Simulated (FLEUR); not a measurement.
## Energy of Tc along an even scaling of the cell

System: Tc (P6₃/mmc, 2 atoms in the cell).
Method: Kohn-Sham DFT of a periodic cell, PBEsol, all-electron, no spin polarisation (FLEUR MaX-R8.1 (later development tree)).

The 5 runs differ only in the geometry, by an even scaling of the cell at fixed fractional positions. The structure derives from an entry of the Crystallography Open Database.

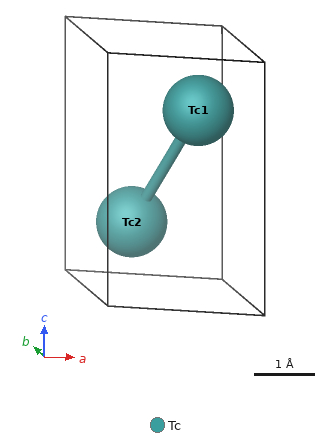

Figure 1. The structure of run 3 (ball-and-stick view of the cell of the calculation, seen at an oblique angle; atoms are numbered from 1 in the order of the input).

**Input of run 3**
```
<?xml version="1.0" encoding="UTF-8" standalone="no"?>
<fleurInput fleurInputVersion="0.39">
   <comment>
      Tc                                                                                                  
   </comment>
   <calculationSetup>
      <cutoffs Kmax="4.26" Gmax="13.2" GmaxXC="13.2" numbands="0"/>
      <scfLoop itmax="60" minDistance="0.00001" maxIterBroyd="15" imix="Anderson" alpha="0.05" precondParam="0.0" spinf="2.0" sdNocoIR="T"/>
      <coreElectrons ctail="T" frcor="F" kcrel="0" coretail_lmax="0"/>
      <xcFunctional name="PBEs" relativisticCorrections="F"/>
      <magnetism jspins="1"/>
      <soc l_soc="F" theta="0.0" phi="0.0" spav="F"/>
      <expertModes spex="0" secvar="F"/>
      <geometryOptimization l_f="F" forcealpha="1.0" forcemix="BFGS" epsdisp="0.00001" epsforce="0.00001"/>
      <ldaU l_linMix="F" mixParam="0.05" spinf="1.0"/>
   </calculationSetup>
   <cell>
      <bzIntegration valenceElectrons="30.0" mode="hist" fermiSmearingEnergy="0.00183747">
         <kPointListSelection listName="default-1"/>
         <!-- k-points included here -->
         <xi:include xmlns:xi="http://www.w3.org/2001/XInclude" href="kpts.xml"> </xi:include>
      </bzIntegration>
      <!-- symmetry operations included here -->
      <xi:include xmlns:xi="http://www.w3.org/2001/XInclude" href="sym.xml"> </xi:include>
      <bulkLattice scale="1.0000000000">
         <bravaisMatrix>
            <row-1>    5.1778495814039998     0.0000000000000000     0.0000000000000000</row-1>
            <row-2>   -2.5889247907019999     4.4841492745283826     0.0000000000000000</row-2>
            <row-3>    0.0000000000000000     0.0000000000000000     8.3110154959907998</row-3>
         </bravaisMatrix>
      </bulkLattice>
   </cell>
   <atomSpecies>
      <species name="Technetium (Tc)" element="Tc" atomicNumber="43">
         <mtSphere radius="2.3" gridPoints="783" logIncrement="0.016"/>
         <atomicCutoffs lmax="9" lnonsphr="7"/>
         <electronConfig flipSpins="F">
            <coreConfig>(1s1/2) (2s1/2) (2p1/2) (2p3/2) (3s1/2) (3p1/2) (3p3/2) (3d3/2) (3d5/2)</coreConfig>
            <valenceConfig>(4s1/2) (4p1/2) (4p3/2) (5s1/2) (4d3/2) (4d5/2)</valenceConfig>
            <stateOccupation state="(4d3/2)" spinUp="1.000000" spinDown="1.000000"/>
            <stateOccupation state="(4d5/2)" spinUp="1.500000" spinDown="1.500000"/>
         </electronConfig>
         <energyParameters s="5" p="5" d="4" f="4"/>
         <lo type="SCLO" l="0" n="4" eDeriv="0"/>
         <lo type="SCLO" l="1" n="4" eDeriv="0"/>
         <lo type="SCLO" l="1" n="4" eDeriv="1"/>
         <lo type="SCLO" l="2" n="4" eDeriv="2"/>
         <lo type="SCLO" l="3" n="4" eDeriv="2"/>
      </species>
   </atomSpecies>
   <atomGroups>
      <atomGroup species="Technetium (Tc)">
         <relPos label="                   1">-1.000/3.000 1.000/3.000 -1.000/4.000</relPos>
         <relPos label="                   2">1.000/3.000 -1.000/3.000 1.000/4.000</relPos>
         <force calculate="T" relaxXYZ="TTT"/>
      </atomGroup>
   </atomGroups>
   <output dos="F" band="F" slice="F">
      <checks vchk="F" cdinf="F"/>
      <bandDOS minEnergy="-.5*Htr" maxEnergy="0.5*Htr" sigma="0.015" storeEVData="T"/>
      <vacuumDOS vacdos="F" integ="F" star="F" nstars="0" locx1="0.0" locy1="0.0" locx2="0.0" locy2="0.0" nstm="0" tworkf="0.0"/>
      <unfoldingBand unfoldBand="F" supercellX="1" supercellY="1" supercellZ="1"/>
      <plotting iplot="0" polar="F">
         <plot TwoD="T" vec1="  1.0  0.0  0.0" vec2="  0.0  1.0  0.0" vec3="  0.0  0.0  1.0" zero="  0.0  0.0  0.0" file="plot"/>
      </plotting>
      <chargeDensitySlicing numkpt="0" minEigenval="0.0" maxEigenval="0.0" nnne="0" pallst="F"/>
      <specialOutput eonly="F"/>
      <moessbauerParams electricFieldGradient="T" isomerShift="T" coreHyperfine="T" valenceHyperfine="T"/>
      <magneticCircularDichroism mcd="F" energyLo="-10.0" energyUp="0.0"/>
   </output>
  <!-- We include the file relax.xml here to enable relaxations (see documentation) -->
  <xi:include xmlns:xi="http://www.w3.org/2001/XInclude" href="relax.xml"> <xi:fallback/> </xi:include>
</fleurInput>
```

Command:
```bash
inpgen -f crystal.txt -profile fastHighL; fleur_MPI
```

Run 4 has the same physical settings and fractional positions; its lattice vectors (Å) are:
```
   2.776057    0.000000    0.000000
  -1.388028    2.404136    0.000000
   0.000000    0.000000    4.455875
```

**Results, with one run withheld**

```csv
run,volume per atom (Å³),"free energy per atom, from the lowest run given (meV)"
1,13.440,19.05
2,13.726,0.00
3,14.297,0.35
4,14.869,?
5,15.155,78.16
```

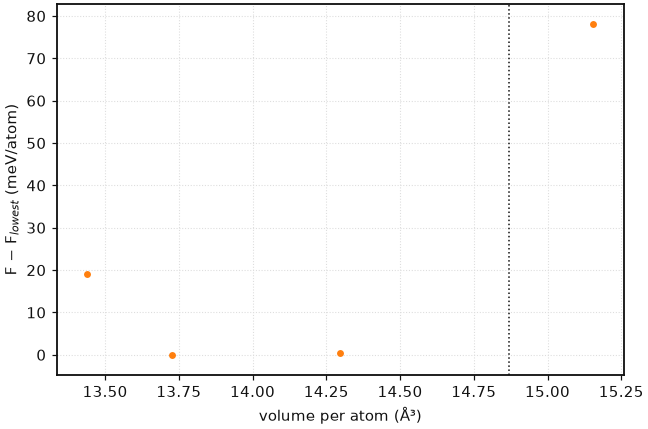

Figure 2. Free energy per atom of the runs given; the dotted line marks run 4.

What should run 4 give?

A quadratic polynomial in V^(−2/3) (the Birch–Murnaghan form), fitted to the 4 runs given, misses them by at most 0.11 meV per atom. With x = V^(−2/3) − 0.17110 Å⁻², it reads F = −4.579 − 2187.3 x + 1.077e+06 x² (meV per atom). At run 4 it gives 43.19 meV per atom, and the run itself gives 43.42. The fit has its minimum at 14.005 Å³ per atom, where V d²F/dV² gives 324 GPa. Cell shape and fractional positions are held, so this is the stiffness under even scaling; the relaxed bulk modulus wasn't computed.

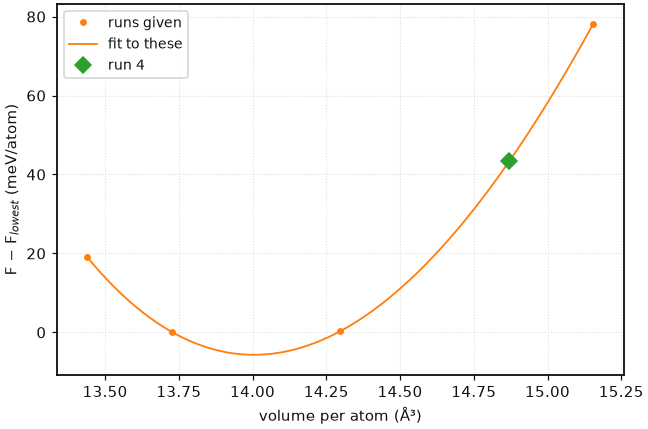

Figure 3. The fit and the withheld run.

**Output (run 4)**
```
Welcome to FLEUR        (www.flapw.de)
      MaX-Release 8.1          (www.max-centre.eu)

 ========== k-point set info ==========
 Selected k-point list: default-1
 k-point list type: mesh
 11 x 11 x 6
 Number of k points: 64

 ------------Calculation Setup---------------------------
 Number of MPI-tasks      :            1
 Number of PE/node        :            1
 Number of OMP-threads    :            1
 Most efficient MPI parallelization for:
           1           2           4           8          16          32          64
 Additional eigenvalue parallelization possible
 Number of basis functions:          346
 Approximate size of matrices (H+S) per k-point:         0.002 GB
 --------------------------------------------------------

 Iteration:     1   Distance:       8.70603787 me/bohr^3

 Iteration:     2   Distance:       7.75137532 me/bohr^3

 Iteration:     3   Distance:       2.44824762 me/bohr^3

 Iteration:     4   Distance:       0.74710538 me/bohr^3

 Iteration:     5   Distance:       0.47196621 me/bohr^3

 Iteration:     6   Distance:       0.06557307 me/bohr^3

 Iteration:     7   Distance:       0.04465634 me/bohr^3

 Iteration:     8   Distance:       0.00756579 me/bohr^3

 Iteration:     9   Distance:       0.00446245 me/bohr^3

 Iteration:    10   Distance:       0.00090223 me/bohr^3

 Iteration:    11   Distance:       0.00012065 me/bohr^3

 Iteration:    12   Distance:       0.00008403 me/bohr^3

 Iteration:    13   Distance:       0.00000553 me/bohr^3

 ********************************************************************
 Run finished successfully
 Stop message:
   all done
 ********************************************************************
```

Cost: 5 timed runs behind this (PBEsol equation of state; inputs of 2 atoms) needed 24 to 27 s of wall time each (median 25 s), on one thread of Arm Neoverse V1. The hosts were shared with other jobs.
